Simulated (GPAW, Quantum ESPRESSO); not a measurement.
# The K absorption edge of P beside the emission into the same level

P (space group R3̄m, No. 166); a = 3.451 Å and c = 9.389 Å. The nearest neighbours of the P atom in question are three P at 2.29 Å. The P K edge was computed with LDA in GPAW, from dipole transitions into the empty bands. The core level stays filled, so the final states are those of the ground state. The lines are broadened by a Gaussian of 0.9 eV full width that widens to 3.5 eV at 25 eV.

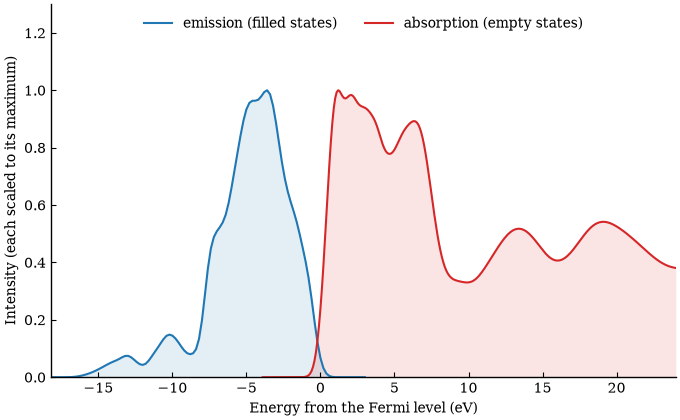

The emission is strongest 3.6 eV below the Fermi level, the absorption 1.2 eV above it. There is no gap on the mesh used, so the filled and empty parts meet. Both parts show p states of the P atom: emission the filled ones, absorption the empty ones. Small even ripples can come from the mesh. The missing core hole would change the absorption, in the first few eV most of all. The run says nothing on whether this crystal structure is the stable one.

The underlying crystal structure is not the ambient form of P, or its cell was measured under non-ambient conditions.

Wall times of the underlying runs (LDA, P, 2 atoms), all on 4 MPI ranks of Arm Neoverse V2, shared host:

| program | run | k-mesh | cutoff | spectrum's k-mesh | empty bands | wall time |
| --- | --- | --- | --- | --- | --- | --- |
| Quantum ESPRESSO's pw.x | SCF | 9×9×9 | 40 Ry | – | – | 3.1 s |
| GPAW | core-level spectrum | 12×12×12 | 500 eV | 11×11×11 | 23 | – |

[This study's Quantum ESPRESSO runs used version 7.5.]
